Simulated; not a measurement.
CuCl: band-structure calculation

CuCl (2 atoms in the cell), computed with DFT PBE, scalar-relativistic, plane waves, PAW, no spin polarisation.

The structure derives from a Materials Project entry. Figures and captions count atoms from 1; the log counts them from 0 in places.

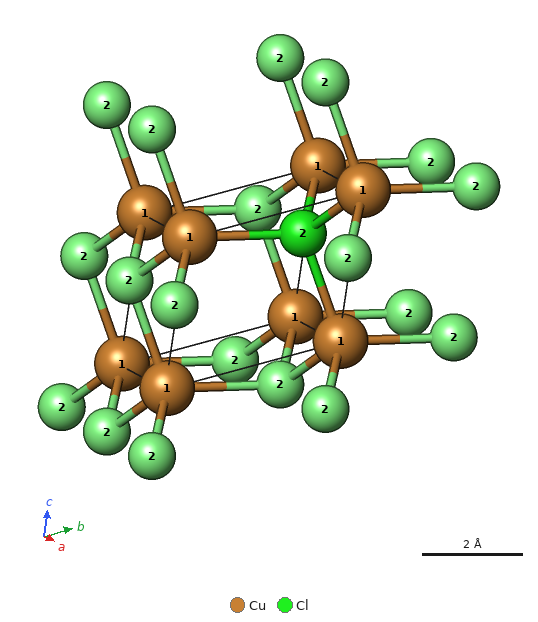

Fig. 1: The structure (ball-and-stick view of the cell of the calculation, seen slightly off an axis; neighbours outside the cell are drawn fainter; atoms are numbered from 1 in the order of the input). Near neighbours in the crystal (not all of them lie inside the picture): Cu has 4 Cl at 2.35 Å; Cl has 4 Cu at 2.35 Å.

Summary:

| quantity | value |
| --- | --- |
| outcome | converged |
| space group (tolerance 0.01 Å) | F-43m (216) |
| electrons treated | 26 |
| free energy | −7705.4309 eV |
| Fermi energy | 7.540 eV |
| gap on the k-point mesh | 0.53 eV |
| gap on the band path | 0.53 eV |
| pressure | −0.01 GPa |
| largest force (length of the vector) | 0.001 eV/Å |
| hardware | 1 thread of Intel Xeon (Sapphire Rapids), 192 GiB of memory available, shared host |
| wall time | 58 s |
| peak memory | 0.56 GiB |

The input:
```yaml
crystal:
  lattice:
    - [1.9179250145, 1.1073145234, 3.1315826578]
    - [-1.9179250145, 1.1073145234, 3.1315826578]
    - [0.0, -2.2146290468, 3.1315826579]
  atoms:
    - { symbol: Cu, position: [0.0085319845, 0.0085319845, 0.0085319845] }
    - { symbol: Cl, position: [0.7584666855, 0.7584666855, 0.7584666855] }
basis:
  ecutwfc: 420
kpoints:
  mp_grid: { grid: [12, 12, 12] }
  band_path:
    path:
      - [[0.0, 0.0, 0.0], [0.5, 0.5, 0.5], [0.74998, 0.25002, 0.5]]
      - [[0.5, -0.25002, 0.25002], [0.5, 0.0, 0.0], [0.0, 0.0, 0.0], [0.37501, -0.37501, 0.0]]
      - [[0.62499, 0.0, 0.37501], [0.5, 0.0, 0.5], [0.0, 0.0, 0.0]]
    npoints: 14
hamiltonian:
  xc: pbe
scf:
  occupations: { method: gaussian, width: 0.02 }
  n_extra_bands: 6
output:
  forces: true
  stress: true
  eigenvalues: true
  populations: true
  dos: { projected: true, de: 0.02, nscf_kmesh: { grid: [18, 18, 18] } }
  bader: true
  write_density: true
  write_potential: true
  elf: true
  volumetric_format: npy
```

Command:
```bash
dft run input.yaml --threads 1 --pin off --max-ram 2560MiB --backend cpu --events-out ev --progress --plain --runs-dir out
```

The program's output:
```
scf.n_extra_bands = 6 over 13 filled bands (N_el = 26.0): the run solves 19 bands
Engine: dft, x86_64-unknown-linux-gnu
Pseudopotentials: kind: paw
Pseudopotential: Cu, paw, valence charge 19, recommended cutoff 420 eV (normal), Cu.paw
Pseudopotential: Cl, paw, valence charge 7, recommended cutoff 420 eV (normal), Cl.paw
Functional definition: PBE
  parameter kappa = 0.804
  parameter beta = 0.06672455060314922
  exchange = pbe_x(kappa = kappa, mu = beta*pi^2/3)
  correlation = pbe_c(beta = beta)
Crystal: 2 atoms, lattice volume = 39.904 Å³
Basis set: ecut = 420 eV, 749 PW (Γ), exchange–correlation on 54×54×54 points (8 copies of the dense FFT grid, shifted against one another)
Bands: 19, of which v1, the nominal top of the filled ones, is band 13 counted from 1 (12 counted from 0)
Symmetry: 6 space group operations
Space group: R3m (ITA 160), of the structure as read, at distance tolerance 3.4e-5 Å
k-points: 189 of 1728 (time reversal used)
Non-local potential: Cu, projectors of the file, l = 0: 3, l = 1: 2, l = 2: 3, l = 3: 1
Non-local potential: Cl, projectors of the file, l = 0: 2, l = 1: 2, l = 2: 2
PAW form: soft (Blöchl's): semilocal exchange-correlation on the pseudo side does not see the compensation charge
PAW one-centre angular grid: Cu, 590 points (default); XC on 64 Gauss nodes
PAW one-centre angular grid: Cl, 110 points (default); XC on 64 Gauss nodes
Initial density: superposition of atomic densities (neutral atoms: chi_scale 0, normalization atom), corrected by the library's trained network
Initial wavefunctions: pseudopotential atomic-orbital guess
Functional: x = pbe(κ = 0.804, μ = 0.2195149727645171), c = pbe(β = 0.06672455060314922)
SCF iter   1: F=—  HF=-7705.430439 eV  |F-HF|=—  |Δ(HF+E_count)|=         —  Δρ=6.86e-4  dr2=8.05e-5  ethr=1.77e-3  ⟨swp⟩=6.0  Hψ=18899  notcnv=0  defer=2
preconditioner: auto → none  [insulator: Δε(μ)=0.524 eV  Ē_g=12.123 eV  σ=0.020 eV  W_gap=1.00  n_scr=14 (ndim 8)  ℏωp=24.9 eV  f_vac=0.147  D(μ)=0.00/eV (n_scr^D=0)  ε∞_Penn≈5.2]
SCF iter   2: F=—  HF=-7705.430877 eV  |F-HF|=—  |Δ(HF+E_count)|=   4.38e-4  Δρ=1.01e-3  dr2=2.57e-4  ethr=3.10e-7  ⟨swp⟩=3.0  Hψ=9497  notcnv=0  defer=147
SCF iter   3: F=—  HF=-7705.430828 eV  |F-HF|=—  |Δ(HF+E_count)|=   4.82e-5  Δρ=2.61e-4  dr2=1.34e-5  ethr=3.10e-7  ⟨swp⟩=2.0  Hψ=5563  notcnv=0  defer=147
SCF iter   4: F=—  HF=-7705.430861 eV  |F-HF|=—  |Δ(HF+E_count)|=   3.29e-5  Δρ=2.30e-4  dr2=1.23e-5  ethr=5.15e-8  ⟨swp⟩=2.0  Hψ=5332  notcnv=0  defer=147
SCF iter   5: F=—  HF=-7705.430860 eV  |F-HF|=—  |Δ(HF+E_count)|=   1.27e-6  Δρ=1.45e-4  dr2=4.97e-6  ethr=4.74e-8  ⟨swp⟩=1.0  Hψ=3295  notcnv=0  defer=147
SCF iter   6: F=—  HF=-7705.430859 eV  |F-HF|=—  |Δ(HF+E_count)|=   7.11e-7  Δρ=7.58e-5  dr2=1.34e-6  ethr=1.91e-8  ⟨swp⟩=1.1  Hψ=3305  notcnv=0  defer=147
SCF iter   7: F=-7705.430859 eV  HF=-7705.430859 eV  |F-HF|=4.70e-9  |Δ(HF+E_count)|=   2.33e-7  Δρ=4.46e-6  dr2=4.87e-9  ethr=3.85e-10  ⟨swp⟩=9.5  Hψ=23905  notcnv=0
SCF 1 converged in 7 iterations: F = -7705.430859 eV  dr2 = 4.87e-9
  greatest PAW one-centre occupation: 1.000 electrons in one spin orbital (limit 2), on the Cu atom at site 0 (counted from 0), in its partial waves of l = 0
```

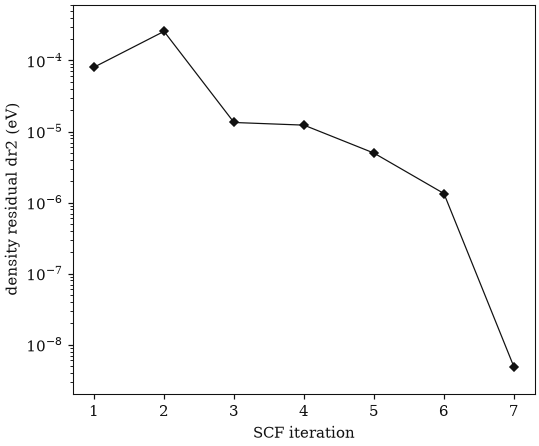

Fig. 2: Convergence of the self-consistent field: density residual dr2 against the SCF iteration. The residual comes down, with one marked jump up, by a factor of about 3, at step 2.

```
NSCF: frozen V_eff on 101 k-points
NSCF: frozen V_eff on 580 k-points
SCF converged after 7 iterations
Free energy (F): -7705.430859 eV
Harris-Foulkes:  -7705.430859 eV  (|F-HF|=4.70e-9)
Internal energy: -7705.430859 eV  (E = F + TS)
E sigma→0 (E₀):  -7705.430859 eV
Fermi energy:    7.539907 eV
--- Per-component energies (eV) ---
  E_band       = -520.529748
  E_kinetic    = 461.864488
  E_local      = -5880.747521  (includes V_loc(G=0)·N_el)
  E_nonlocal   = 436.820216
  E_hartree    = 2586.788952
  E_xc         = -193.853806
  E_vxc        = -233.862838  (∫ρ·V_xc dr)
  E_paw        = -2338.162573  (= ΣΔE_a)
  E_vpaw       = -478.189192  (= ΣTr[D̂ρ^β])
  E_aug_tail   = 0.000381  (compensation charges beyond the density's cutoff)
  E_ewald      = -2778.140995
  E_smearing   = -0.000000  (= −TS)
  E_closure    = 0.000000  (closes the sum)
  Σ components = -7705.430859   (vs F -7705.430859, Δ=0.00e0)
--- Forces (eV/Å), atoms counted from 1 ---
  atom   1  Cu    -0.00000000    -0.00000000    -0.00051020
  atom   2  Cl     0.00000000     0.00000000     0.00050912
  max |Σ_I F_I| component: 1.08e-6 eV/Å
--- Stress (GPa, compression-positive) ---
       -0.011233       0.000000       0.000000
        0.000000      -0.011233      -0.000000
        0.000000      -0.000000      -0.014017
  P = ⅓ Tr σ = -0.0122 GPa (-0.122 kbar)
--- Band table (eV; the first three rows and the last of 189) ---
  k-point 0: bands = ["-103.7619", "-61.1910", "-61.1910", "-61.1909", "-9.7229", "2.3707", "2.3707", "2.3725", "5.8136", "5.8136", "7.2757", "7.2766", "7.2766", "7.8026", "13.9271", "13.9271", "13.9288", "18.6836", "18.6836"]
  k-point 1: bands = ["-103.7620", "-61.1911", "-61.1910", "-61.1909", "-9.6954", "2.2298", "2.3725", "2.3741", "5.8090", "5.8090", "7.0644", "7.2433", "7.2440", "8.1544", "13.7558", "14.0210", "14.0223", "18.4233", "18.4234"]
  k-point 2: bands = ["-103.7620", "-61.1911", "-61.1910", "-61.1910", "-9.6191", "1.8754", "2.3769", "2.3784", "5.8017", "5.8018", "6.7567", "7.1535", "7.1538", "8.7997", "13.4336", "14.2412", "14.2418", "18.0426", "18.0432"]
  k-point 188: bands = ["-103.7620", "-61.1914", "-61.1911", "-61.1911", "-9.2825", "0.6880", "2.3844", "2.3844", "5.8844", "5.8844", "5.9380", "6.7245", "6.7245", "10.1457", "14.0451", "14.3569", "14.3569", "19.1869", "19.9015"]
--- Löwdin populations: 2 sites ---
  site symbol       q [e]
     0     Cu     18.4033
     1     Cl      7.4414
  spilling = 0.005974 (of n_electrons = 26.000000)
--- Bader charges: 2 sites ---
  site symbol  charge [e]  shift [e]
     0     Cu      0.5979     0.0001
     1     Cl     -0.5979     0.0001
  estimated error of the sums over rays = 3.3e-4 e
```

File bader_charges.tsv:
```
# site	symbol	x_ang	y_ang	z_ang	partial_charge_e	electrons	volume_ang3	relative_density_drop	shared_charge_e	partial_wave_shift_e
# quadrature_error_electrons = 3.3e-4
0	Cu	0.0000	0.0000	0.0802	0.59788	28.40212	15.34	-	0.59788	0.00005
1	Cl	0.0000	0.0000	7.1256	-0.59788	17.59788	24.56	-	-0.59788	0.00005
```

File populations.tsv:
```
# site	symbol	l	j	q
# orbitals = lowdin
# n_electrons = 26.000000
# spilling = 0.005974
0	Cu	0_3S	-	1.999074
0	Cu	0_4S	-	0.494706
0	Cu	1_3P	-	5.999644
0	Cu	2_3D	-	9.909859
1	Cl	0_3S	-	1.890038
1	Cl	1_3P	-	5.551347
```

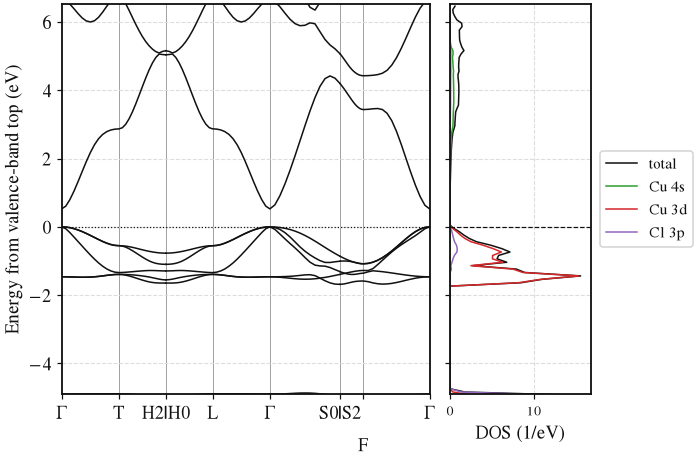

Fig. 3: Band structure along Γ–T–H2|H0–L–Γ–S0|S2–F–Γ and density of states (projected on Löwdin-orthogonalised atomic shells), with energies from the valence-band top. There is a gap of 0.53 eV on this path, direct, at Γ.

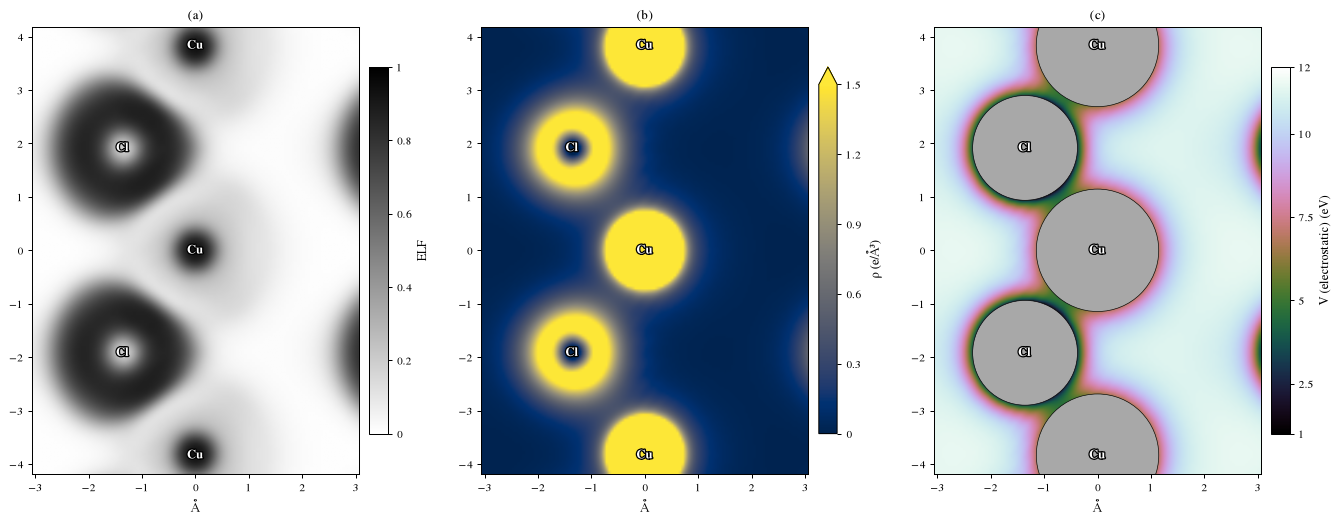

Fig. 4: (a) ELF; (b) valence electron density; (c) electrostatic potential (local pseudopotential plus Hartree) felt by an electron on the (101̄) plane of the conventional cell. Grey discs, where drawn, cover atomic cores. The section cuts through Cu and Cl sites. Cu–Cl (2.35 Å): the density is about 0.45 e/Å³ at the midpoint; the ELF is about 0.35 at the midpoint. Away from the nuclei the density in this plane falls to 0.01 e/Å³ at its lowest. The strong features right at Cu lie inside the PAW spheres (semicore, d or f shells) and say nothing about bonding. Outside the cores the potential energy rises away from the atoms and is highest about 2.3 Å from the nearest atoms; outside the discs it spans about 10 eV, and its zero is arbitrary. Core electrons are frozen (PAW), so the fields are smoothed inside the atomic spheres.

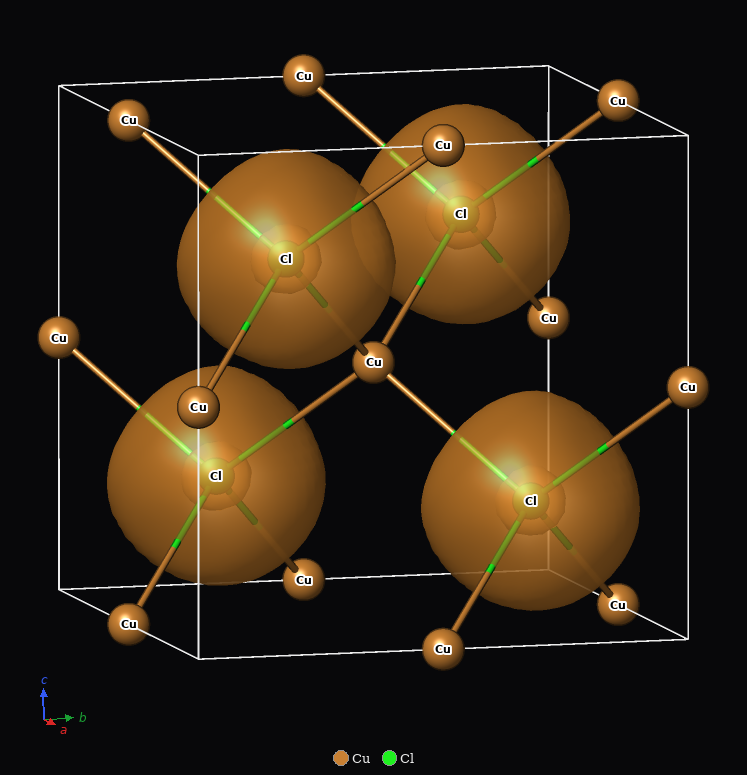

Fig. 5: Isosurface of the ELF at 0.65 (orange), seen slightly off an axis. Only the valence region is drawn (cores and ρ < 0.01 e/Å³ removed). Sticks mark near contacts. The outline is the cell set on symmetry axes. Along the contacts the grid gives the following. Cu–Cl (2.35 Å): the ELF is about 0.35 at the midpoint.
